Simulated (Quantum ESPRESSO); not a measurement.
# ZnS: electron bands

ZnS (space group F4̄3m, No. 216), a = 5.404 Å. The plot shows bands taken from a PBE calculation with spin–orbit coupling by Quantum ESPRESSO (a plane-wave cutoff of 1483 eV and 14 × 14 × 14 k-points). Dots are the computed points. Zero is the top of the valence band.

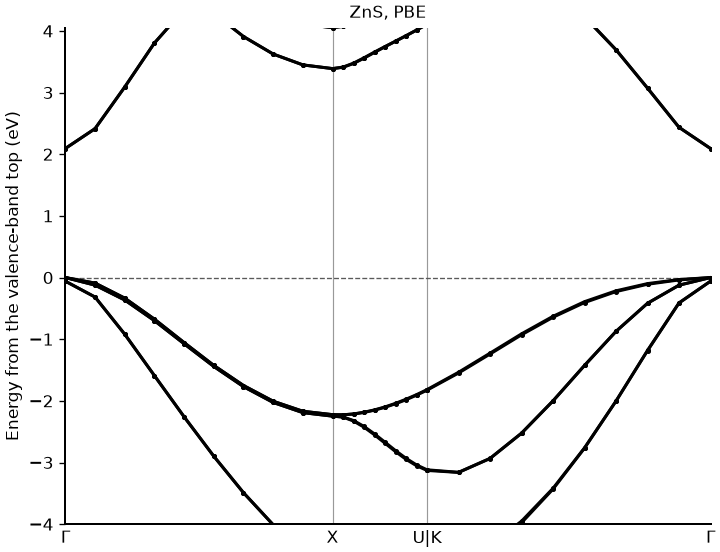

**Where on the path does the valence band peak?** At Γ.

**Where does the lowest empty state lie?** At Γ.

**Is the gap on this path direct, and how large is it?** Direct, 2.09 eV.

Gaps from PBE tend to fall short of measured ones, often by a third or more.

Measured cost of this study's runs, whether or not they are used above (Quantum ESPRESSO's pw.x, PBE, spin-orbit, ZnS, 2 atoms, cutoff 1483 eV), all on 4 MPI ranks of Intel Xeon Platinum 8559C (Emerald Rapids), shared host:

| run | k-mesh | wall time |
| --- | --- | --- |
| SCF | 14×14×14 | 89 s |
| bands at fixed density | – | 22 s |

Each time is that of one step. Some steps read the files of earlier runs, which need not all be listed here.

[This study's Quantum ESPRESSO runs used version 7.5.]
